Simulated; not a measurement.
## Li9S3N (Pm-3m): Li_i (8-fold void), q = −1

Wanted: the geometry of Li_i (8-fold void) at charge −1 in Li9S3N (Pm-3m), and the states that it brings. We take a cell of 104 host atoms with 1 Li put in.

Program: an electronic-structure code. Level of theory: plane-wave PAW DFT, PBEsol; relaxation and single points of a defect supercell at fixed charge in a uniform background. Results are calculated unless marked as measured.

**1. Starting point**

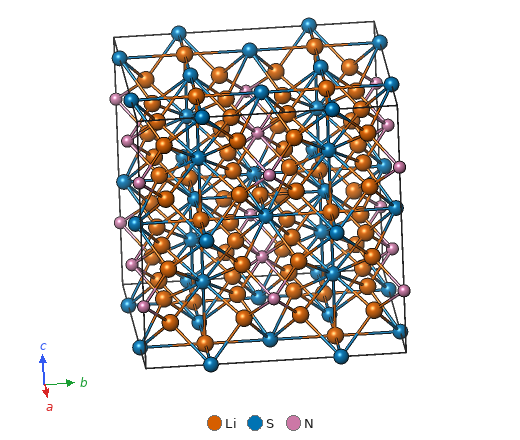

The cell as given, slightly off an axis (lithium orange, sulfur blue, nitrogen pink). Some periodic images of atoms are drawn too.

The cell holds 105 atoms: 73 Li, 24 S and 8 N. Cell: a = 10.909 Å, b = 10.909 Å, c = 10.909 Å, α = 90.0°, β = 90.0°, γ = 90.0°. It derives from Li9S3N (space group Pm-3m). Nearest the centre at fractional (0.000, 0.000, 0.250): Li105 at 0.00 Å, Li9 at 2.28 Å, Li53 at 2.28 Å, Li34 at 2.28 Å, Li81 at 2.28 Å, Li57 at 2.28 Å, Li30 at 2.28 Å, Li2 at 2.28 Å. The cell carries charge −1.

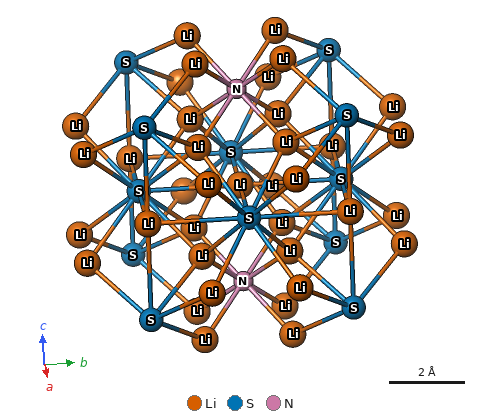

The atoms within 5 Å of the centre.

Screening for the image-charge correction: ε∞ = 4.54, ε0 = 11.18, from a response run on this crystal (DFPT, PBEsol) at that run's own cell.

The cell's shortest repeat is 10.9 Å.

Spin is on, and the cell's moment is fixed at 2 μB.

**2. Geometry, PBEsol**

Random displacements of about 0.05 Å break the site symmetry at the start, so that the relaxation can reach a distorted minimum if there is one. Forces are taken at one point at (¼, ¼, ¼). The cell holds 1 electron more than the neutral one, with a uniform background that keeps it neutral on the whole. The moment is locked at 2 μB to get this spin state; other moments, where tried, are runs of their own.

Input file qm1_M2.relax/input.yaml:

```yaml
crystal:
  lattice:
    - [5.45472802, 0.0, 0.0]
    - [0.0, 5.45472802, 0.0]
    - [0.0, 0.0, 5.45472802]
  atoms:
    - { symbol: Li, position: [0.78303726, 0.21696274, 0.78303726] }
    - { symbol: Li, position: [0.21696274, 0.21696274, 0.21696274] }
    - { symbol: Li, position: [0.78303726, 0.78303726, 0.78303726] }
    - { symbol: Li, position: [0.21696274, 0.78303726, 0.21696274] }
    - { symbol: Li, position: [0.78303726, 0.21696274, 0.21696274] }
    - { symbol: Li, position: [0.78303726, 0.78303726, 0.21696274] }
    - { symbol: Li, position: [0.5, 0.5, 0.5] }
    - { symbol: Li, position: [0.21696274, 0.78303726, 0.78303726] }
    - { symbol: Li, position: [0.21696274, 0.21696274, 0.78303726] }
    - { symbol: S, position: [0.5, 0.5, 0.0] }
    - { symbol: S, position: [0.0, 0.5, 0.5] }
    - { symbol: S, position: [0.5, 0.0, 0.5] }
    - { symbol: "N", position: [0.0, 0.0, 0.0] }
  supercell: [2, 2, 2]
  defects: [{ interstitial: { symbol: Li, position: [0.0, 0.0, 0.25] } }]
total_charge: -1
basis:
  ecutwfc: 420
  xc_grid: 2
hamiltonian:
  xc: pbesol
kpoints:
  mp_grid: { grid: [1, 1, 1], shift: [0.25, 0.25, 0.25] }
magnetization:
  spin_polarized: true
  initial_magnetization: 2
  spin_locking: { lock_magnetization: hard }
scf:
  occupations: { method: fixed }
  max_iter: 60
output:
  forces: true
  charged_corrections: { epsilon: 4.54, static_epsilon: 11.18 }
relax:
  f_tol: 0.02
  max_steps: 80
  random_displacement: { amplitude: 0.05, seed: 3868 }
checkpoint:
  write: "../qm1_M2.relax.run"
  compress: false
  write_wavefunctions: true
  write_every: 100000
```

On the command line:

```
$ dft run input.yaml --threads 4 --pin off --max-ram 7536MiB --backend cpu --events-out ev --progress --plain --runs-dir out
```

Numbers of over 12 decimals in the logs are rounded to 6 here.

The log of the run:

```text
[... repeated set-up lines and file paths are left out, and long positions are rounded to six places ...]
Engine: dft, aarch64-unknown-linux-gnu
Pseudopotentials: kind: paw
Pseudopotential: Li, paw, valence charge 3, recommended cutoff 420 eV (normal), Li.paw
Pseudopotential: S, paw, valence charge 6, recommended cutoff 420 eV (normal), S.paw
Pseudopotential: N, paw, valence charge 5, recommended cutoff 420 eV (normal), N.paw
Functional definition: PBEsol
  exchange = pbesol_x
  correlation = pbesol_c
Crystal: 105 atoms, lattice volume = 1298.402 Å³
Basis set: ecut = 420 eV, 25413 PW (Γ), exchange–correlation on 150×150×150 points (8 copies of the dense FFT grid, shifted against one another)
Bands: 308, of which v1, the nominal top of the filled ones, is band 202 counted from 1 (201 counted from 0)
Symmetry: 1 space group operations
k-points: 1
Non-local potential: Li, projectors of the file, l = 0: 3, l = 1: 2, l = 2: 1
Non-local potential: S, projectors of the file, l = 0: 2, l = 1: 2, l = 2: 2
Non-local potential: N, projectors of the file, l = 0: 2, l = 1: 2, l = 2: 1
PAW form: soft (Blöchl's): semilocal exchange-correlation on the pseudo side does not see the compensation charge
PAW frozen core: S, regenerated for the run's functional, and the local potential with it (the file was generated under x = pbe(κ = 0.804, μ = 0.219515), c = pbe(β = 0.066725))
PAW frozen core: N, regenerated for the run's functional, and the local potential with it (the file was generated under x = pbe(κ = 0.804, μ = 0.219515), c = pbe(β = 0.066725))
PAW one-centre angular grid: Li, 110 points (default); XC on 64 Gauss nodes
PAW one-centre angular grid: S, 110 points (default); XC on 64 Gauss nodes
PAW one-centre angular grid: N, 110 points (default); XC on 64 Gauss nodes
Initial density: superposition of atomic densities (chi_scale 0.1, normalization cell, long waves kept (reshape's long-wave potential 0.11 eV rms))
Starting moments: Σ|m| = 2 μB on 105 of 105 sites
Initial wavefunctions: pseudopotential atomic-orbital guess
Functional: x = pbesol(κ = 0.804, μ = 0.123457), c = pbesol(β = 0.046)
SCF iter   1: F=—  HF=-39199.953903 eV  |F-HF|=—  |Δ(HF+E_count)|=         —  Δρ=2.06e-2 (↑1.86e-2 ↓2.06e-2)  dr2=4.89e1  dr2_m=5.89e-2  M=2.000 μB ∫|m|=2.001 μB  β_m=0.30  ethr=3.10e-3  ⟨swp⟩=6.0  Hψ=1864  notcnv=0  defer=206
preconditioner: auto → Resta (q_TF=auto, 2.246 Å⁻¹)  ε∞=3.3  [insulator: Δε(μ)=0.112 eV  Ē_g=10.895 eV  n_scr=250 (ndim 8)  ℏωp=16.4 eV  f_vac=0.000  ε∞_Penn≈3.3]
spin=Collinear: Resta preconditioning applied to the charge; magnetization (m = ρ↑ − ρ↓) channel mixes plain (no charge-response kernel on spin).
SCF iter   2: F=—  HF=-39190.060088 eV  |F-HF|=—  |Δ(HF+E_count)|=    9.89e0  Δρ=1.26e-2 (↑1.09e-2 ↓1.26e-2)  dr2=1.42e1  dr2_m=2.88e-2  M=2.000 μB ∫|m|=2.004 μB  β_m=0.43  ethr=3.10e-3  ⟨swp⟩=2.0  Hψ=899  notcnv=0  defer=203
SCF iter   3: F=—  HF=-39186.344368 eV  |F-HF|=—  |Δ(HF+E_count)|=    3.72e0  Δρ=6.17e-3 (↑5.57e-3 ↓6.17e-3)  dr2=2.73e0  dr2_m=5.56e-3  M=2.000 μB ∫|m|=2.056 μB  β_m=0.60  ethr=3.10e-3  ⟨swp⟩=2.5  Hψ=616  notcnv=0  defer=206
SCF iter   4: F=—  HF=-39185.562095 eV  |F-HF|=—  |Δ(HF+E_count)|=   7.82e-1  Δρ=1.21e-3 (↑1.21e-3 ↓1.16e-3)  dr2=8.67e-2  dr2_m=4.34e-4  M=2.000 μB ∫|m|=2.205 μB  β_m=0.68  ethr=6.75e-4  ⟨swp⟩=2.0  Hψ=687  notcnv=0  defer=206
SCF iter   5: F=—  HF=-39185.568686 eV  |F-HF|=—  |Δ(HF+E_count)|=   6.59e-3  Δρ=6.74e-4 (↑6.42e-4 ↓6.74e-4)  dr2=2.44e-2  dr2_m=9.78e-5  M=2.000 μB ∫|m|=2.252 μB  β_m=0.64  ethr=2.15e-5  ⟨swp⟩=3.0  Hψ=631  notcnv=0  defer=208
SCF iter   6: F=—  HF=-39185.567053 eV  |F-HF|=—  |Δ(HF+E_count)|=   1.63e-3  Δρ=2.84e-4 (↑2.60e-4 ↓2.84e-4)  dr2=3.47e-3  dr2_m=3.76e-5  M=2.000 μB ∫|m|=2.265 μB  β_m=0.68  ethr=6.05e-6  ⟨swp⟩=2.5  Hψ=629  notcnv=0  defer=208
SCF iter   7: F=—  HF=-39185.566676 eV  |F-HF|=—  |Δ(HF+E_count)|=   3.78e-4  Δρ=6.13e-5 (↑6.13e-5 ↓5.32e-5)  dr2=1.93e-4  dr2_m=4.76e-6  M=2.000 μB ∫|m|=2.278 μB  β_m=0.83  ethr=8.58e-7  ⟨swp⟩=2.0  Hψ=825  notcnv=0  defer=208
SCF iter   8: F=—  HF=-39185.566747 eV  |F-HF|=—  |Δ(HF+E_count)|=   7.08e-5  Δρ=2.40e-5 (↑1.94e-5 ↓2.40e-5)  dr2=3.54e-5  dr2_m=4.57e-7  M=2.000 μB ∫|m|=2.283 μB  β_m=0.74  ethr=4.78e-8  ⟨swp⟩=2.0  Hψ=624  notcnv=0  defer=208
SCF iter   9: F=—  HF=-39185.566744 eV  |F-HF|=—  |Δ(HF+E_count)|=   2.37e-6  Δρ=1.15e-5 (↑8.16e-6 ↓1.15e-5)  dr2=6.65e-6  dr2_m=1.04e-7  M=2.000 μB ∫|m|=2.285 μB  β_m=0.68  ethr=2.48e-9  ⟨swp⟩=4.0  Hψ=1261  notcnv=0
SCF iter  10: F=-39185.566743 eV  HF=-39185.566744 eV  |F-HF|=1.23e-7  |Δ(HF+E_count)|=   8.71e-7  Δρ=3.23e-6 (↑2.94e-6 ↓3.23e-6)  dr2=3.94e-7  dr2_m=3.97e-8  M=2.000 μB ∫|m|=2.285 μB  ethr=1.65e-9  ⟨swp⟩=3.0  Hψ=1233  notcnv=0
SCF 1 converged in 10 iterations: F = -39185.566743 eV  dr2 = 3.94e-7
  greatest PAW one-centre occupation: 1.000 electrons in one spin orbital (limit 2), on the Li atom at site 29 (counted from 0), in its partial waves of l = 0
relax step   1: F+E_penalty+E_count = -39185.56674340 eV  Δ(F+E_penalty+E_count) = +0.000e0 eV  max|allowed force component| = 1.069e0 eV/Å  Δτ_max = 0.0000 Å  (10 SCF iters, dr2 threshold 1.00e-5 eV, accepted)
[... the SCF cycles and remarks between the steps are left out from here to the last step ...]
relax step   2: F+E_penalty+E_count = -39186.69035276 eV  Δ(F+E_penalty+E_count) = -1.124e0 eV  max|allowed force component| = 3.452e-1 eV/Å  Δτ_max = 0.1548 Å  (6 SCF iters, dr2 threshold 7.14e-5 eV, accepted)
relax step   3: F+E_penalty+E_count = -39186.84523601 eV  Δ(F+E_penalty+E_count) = -1.549e-1 eV  max|allowed force component| = 1.865e-2 eV/Å  Δτ_max = 0.0812 Å  (7 SCF iters, dr2 threshold 7.45e-6 eV, accepted)
iter 1 solved again at ethr=3.05e-10 eV; its pass at ethr=3.10e-3 eV (dr2=1.23e-6 eV) is discarded
SCF iter   1: F=—  HF=-39186.845237 eV  |F-HF|=—  |Δ(HF+E_count)|=         —  Δρ=4.74e-6 (↑4.62e-6 ↓4.74e-6)  dr2=1.24e-6  dr2_m=4.55e-9  M=2.000 μB ∫|m|=2.293 μB  β_m=0.30  ethr=3.05e-10  ⟨swp⟩=1.0  Hψ=1396  notcnv=0  defer=201
SCF iter   2: F=—  HF=-39186.845237 eV  |F-HF|=—  |Δ(HF+E_count)|=   1.14e-7  Δρ=2.16e-6 (↑1.92e-6 ↓2.16e-6)  dr2=1.85e-7  dr2_m=2.71e-9  M=2.000 μB ∫|m|=2.293 μB  β_m=0.36  ethr=3.05e-10  ⟨swp⟩=2.0  Hψ=623  notcnv=0  defer=201
iter 3 did not close the SCF: its close was put off for a magnetic moment that had not settled (scf_convergence_deferred on its scf_iter line)
SCF iter   3: F=-39186.845237 eV  HF=-39186.845237 eV  |F-HF|=4.08e-8  |Δ(HF+E_count)|=   5.91e-8  Δρ=1.34e-6 (↑1.18e-6 ↓1.34e-6)  dr2=7.41e-8  dr2_m=1.20e-9  M=2.000 μB ∫|m|=2.293 μB  β_m=0.68  ethr=2.48e-11  ⟨swp⟩=3.0  Hψ=1078  notcnv=0
SCF iter   4: F=-39186.845237 eV  HF=-39186.845237 eV  |F-HF|=3.64e-10  |Δ(HF+E_count)|=   4.92e-8  Δρ=1.47e-7 (↑1.33e-7 ↓1.47e-7)  dr2=1.16e-9  dr2_m=1.62e-11  M=2.000 μB ∫|m|=2.293 μB  ethr=1.83e-11  ⟨swp⟩=1.0  Hψ=1441  notcnv=0
SCF 4 converged in 4 iterations: F = -39186.845237 eV  dr2 = 1.16e-9
relax step   4: F+E_penalty+E_count = -39186.84523671 eV  Δ(F+E_penalty+E_count) = -7.011e-7 eV  max|allowed force component| = 1.859e-2 eV/Å  Δτ_max = 0.0000 Å  (4 SCF iters, accepted)
NSCF: frozen V_eff on 1 k-points
the band table was solved once a step of the walk had ended and its energy, with any forces and stress, was formed, with the checks that follow a solve (2955 applications of the Hamiltonian). They found nothing against the state; [...]
SCF converged after 4 iterations
Magnetization: 2.0000 μB (203.0000 up, 201.0000 down)
Absolute magnetization: 2.2926 μB (∫|ρ↑−ρ↓|, with the PAW one-centre terms)
Spin contamination: 0.0058 ħ² per cell (⟨S²⟩ above its minimum at these occupations)
Per-site moments (μB) at R_I (Å): [(0.0040368, 0.839576), (0.00399259, 0.838013), (0.00342419, 0.841649), [... 102 left out ...]
Free energy (F): -39186.845237 eV
Harris-Foulkes:  -39186.845237 eV  (|F-HF|=3.64e-10)
Internal energy: -39186.845237 eV  (E = F + TS)
E sigma→0 (E₀):  -39186.845237 eV
Fermi energy:    6.503073 (↑ 6.503073, ↓ 3.627071) eV
--- Per-component energies (eV) ---
  E_band       = -6008.383970
  E_kinetic    = 5290.723930
  E_local      = -12779.653160  (includes V_loc(G=0)·N_el)
  E_nonlocal   = -1366.407603
  E_hartree    = 3883.079931
  E_xc         = -3621.209477
  E_vxc        = -3794.735963  (∫ρ·V_xc dr)
  E_paw        = -16430.721516  (= ΣΔE_a)
  E_vpaw       = -1124.473479  (= ΣTr[D̂ρ^β])
  E_aug_tail   = 0.002045  (compensation charges beyond the density's cutoff)
  E_ewald      = -14164.370960
  E_core_change = 1.711574  (= ΣΔE_core)
  E_smearing   = -0.000000  (= −TS)
  E_closure    = -0.000000  (closes the sum)
  E_deformation_potential = -14.169764  (in the stress; not in F)
  Σ components = -39186.845237   (vs F -39186.845237, Δ=0.00e0)
--- Forces (eV/Å), atoms counted from 1 ---
  atom   1  Li    -0.00403987     0.00655637     0.00588652
  atom   2  Li    -0.00519083    -0.01221058    -0.00010813
  [... 6 atoms left out ...]
  atom   9  Li    -0.01366540    -0.01062358     0.00674638
  [... 20 atoms left out ...]
  atom  30  Li    -0.00449981     0.00557620    -0.01027808
  [... 3 atoms left out ...]
  atom  34  Li    -0.01859438     0.01465704     0.01466733
  [... 2 atoms left out ...]
  atom  37  S     -0.00213887    -0.01349200    -0.00289375
  [... 15 atoms left out ...]
  atom  53  Li     0.01088668    -0.01207458     0.01251735
  [... 3 atoms left out ...]
  atom  57  Li     0.01180157    -0.00625634    -0.01315527
  [... 23 atoms left out ...]
  atom  81  Li     0.00446876     0.00948484     0.01223712
  [... 2 atoms left out ...]
  atom  84  Li     0.01451106     0.01189334    -0.00160816
  [... 20 atoms left out ...]
  atom 105  Li     0.00414525     0.00196860    -0.00631572
  max |Σ_I F_I| component: 1.09e-6 eV/Å
--- Charged-cell corrections in eV (Makov–Payne, q = -1.000 e, ε = 11.180) ---
  F (periodic)     = -39186.845237  (uncorrected; the corrections below are reported, never added to it)
  E_corr1          = +0.167487  (monopole, q²α_M/2εL)
  F Makov-Payne    = -39186.677749  (F + E_corr1; no measured alignment; for a localised charge, not one spread in a band: unchecked)
  no potential alignment in this run, which stands beside a crystal: run the host's input off dft write-host-input, and read the two finished runs by dft place-levels (neither reads a slab, a wire or a sheet, whose cell leaves a vacuum)
--- Band table (eV) ---
  k-point 0 ↑: bands = ["-41.6113", "-41.6104", "-41.6067", "-41.6066", [... 300 left out ...] "11.7818", "11.8163", "11.8426", "11.8441"]
  k-point 0 ↓: bands = ["-41.6115", "-41.6106", "-41.6070", "-41.6068", [... 300 left out ...] "11.8712", "11.8949", "11.9039", "11.9412"]
--- Relaxed structure (4 steps of the walk, 4 accepted, 0 SCFs on fresh bases) ---
  F+E_penalty+E_count = -39186.84523671 eV   max|allowed force component| = 1.859e-2 eV/Å
  atoms:
    - { symbol: Li, position: [0.392037, 0.107806, 0.391636] }
    - { symbol: Li, position: [0.113525, 0.114697, 0.095553] }
    [... 6 atoms left out ...]
    - { symbol: Li, position: [0.113695, 0.113661, 0.404188] }
    [... 20 atoms left out ...]
    - { symbol: Li, position: [0.114065, 0.886700, 0.095028] }
    [... 3 atoms left out ...]
    - { symbol: Li, position: [0.114032, 0.885532, 0.404346] }
    [... 2 atoms left out ...]
    - { symbol: S, position: [-9.07383250065632e-5, 0.759051, 0.249522] }
    [... 15 atoms left out ...]
    - { symbol: Li, position: [0.885362, 0.113493, 0.404565] }
    [... 3 atoms left out ...]
    - { symbol: Li, position: [0.885629, 0.113682, 0.095363] }
    [... 23 atoms left out ...]
    - { symbol: Li, position: [0.885627, 0.884933, 0.403924] }
    [... 2 atoms left out ...]
    - { symbol: Li, position: [0.886203, 0.885943, 0.095148] }
    [... 20 atoms left out ...]
    - { symbol: Li, position: [-0.000392, -0.000291, 0.250639] }
```

Wall time 3.1 min (4 threads of Arm Neoverse V1, shared host); peak memory 4.1 GiB.

Step by step:

```csv
step,energy less that of the first step (eV),largest force component (eV/Å)
1,0.0000,1.0688
2,-1.1236,0.3452
3,-1.2785,0.0187
4,-1.2785,0.0186
```

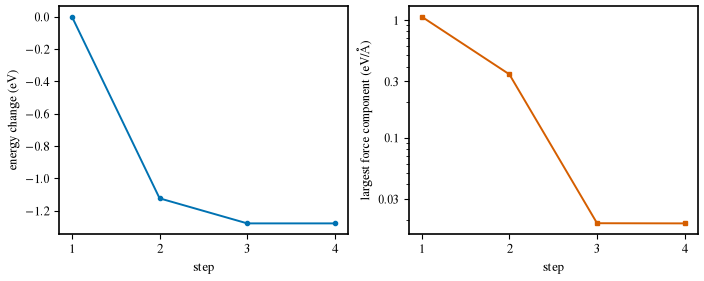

Energy and largest force along the relaxation.

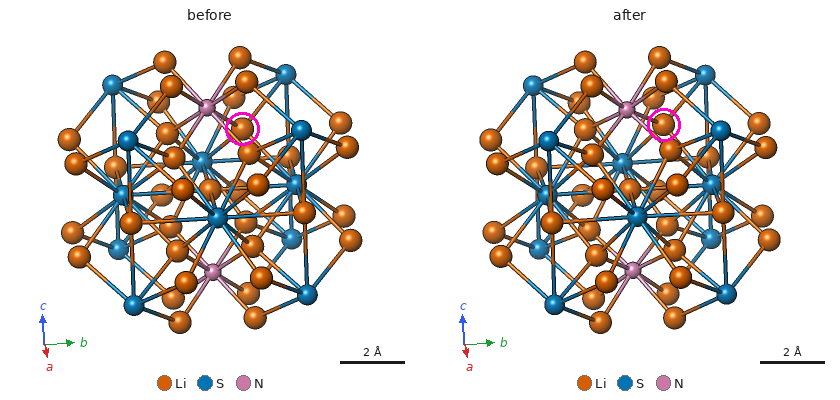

Before and after: the atoms that start within 5 Å of the centre. Li53, which moves most, is ringed if it is among them.

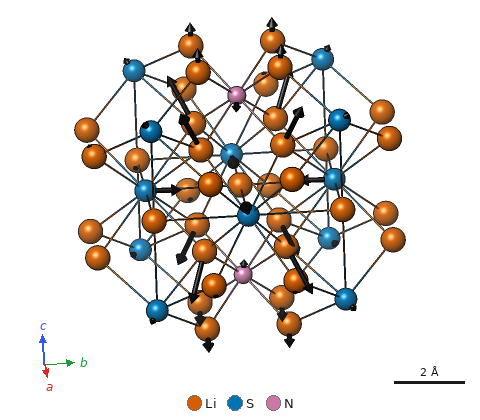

Displacements in the relaxation from the typed sites near the centre, exaggerated, the mean shift taken out; the longest in the cell stands for 0.17 Å.

The atoms that moved most (Å, from the sites as typed, ahead of the random displacement, the mean shift of all atoms taken out):

```csv
atom,dx,dy,dz,length
Li53,-0.065,0.057,0.144,0.168
Li34,0.063,-0.063,0.142,0.167
Li30,0.063,-0.051,-0.145,0.166
Li2,0.057,0.070,-0.139,0.166
Li81,-0.062,-0.070,0.137,0.166
Li57,-0.062,0.059,-0.141,0.165
Li84,-0.056,-0.059,-0.144,0.165
Li9,0.059,0.059,0.140,0.163
```

The largest force component ends at 0.0186 eV/Å, within the tolerance of 0.02 eV/Å. The energy fell by 1.28 eV, counted from the randomly displaced start.

Neighbours of Li105 at the end:

```csv
atom,distance (Å)
Li9,2.429
Li81,2.431
Li53,2.432
Li34,2.433
Li84,2.439
Li30,2.442
Li57,2.442
Li2,2.446
```

(Part 1 of 2 ends here.)

[Logs are printed without paths, hosts, clocks, repeated set-up lines and the standing remarks that a program may print on its own settings, such as how far it seeks lower states.]

[Hosts, paths, dates, database ids (printed as entryN), source tags and the programs' standing remarks are cut or masked in the printed files.]

[A defect's name tells the site on which it was built; relaxed atoms can leave that site.]

[For some hosts the program warned that the k-mesh of the response run may be too coarse for force constants and the static dielectric constant; such warnings are not shown here.]
